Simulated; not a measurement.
# How much light does one layer of CaH₂O₂ absorb?

A sheet of CaH₂O₂, a = 3.630 Å in the plane. Its cell was built from a single layer of MgH₂O₂, with all Mg replaced by Ca. The program computed the response with PBE, from independent transitions between the bands, on a mesh of 12 × 12 × 1 k-points, with Gaussian lines of 0.25 eV full width. The curve is for a free sheet in a vacuum, with light falling on it at a right angle.

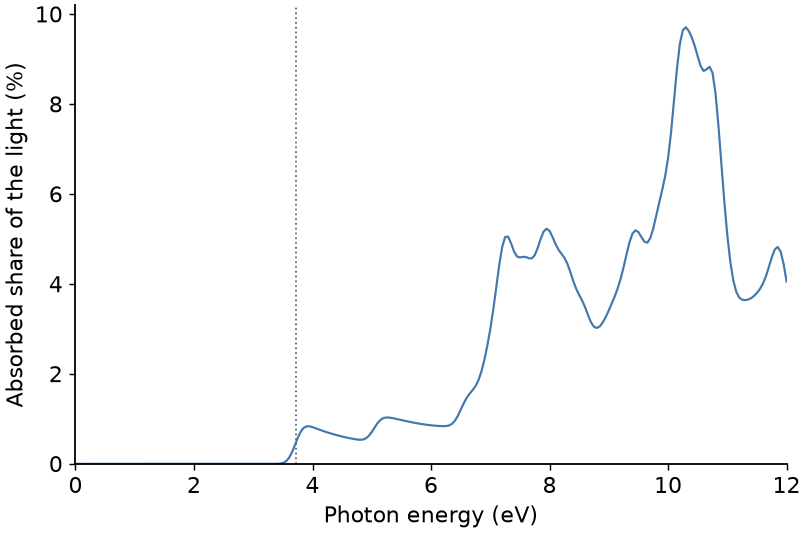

The dotted line marks the smallest vertical gap on the mesh, 3.72 eV. In the range drawn absorption is strongest at 10.3 eV, where the sheet takes up 9.7 % of the light. The first maximum lies at 3.9 eV with 0.8 %.

Weak waves in the curves can still stem from the k-mesh. The attraction between electron and hole, which binds excitons especially strongly in sheets, is left out. Local fields are left out too. PBE as a rule gives too small a gap, which the missing attraction, strong in sheets, offsets in part. Whether the sheet is stable in this form isn't tested.

The run (SCF and optical response, PBE, CaH2O2, 5 atoms, k-mesh 8×8×1, cutoff 420 eV, dense mesh 12×12×1) took 15 s on 4 threads of Intel Xeon 6975P-C (Granite Rapids), shared host.
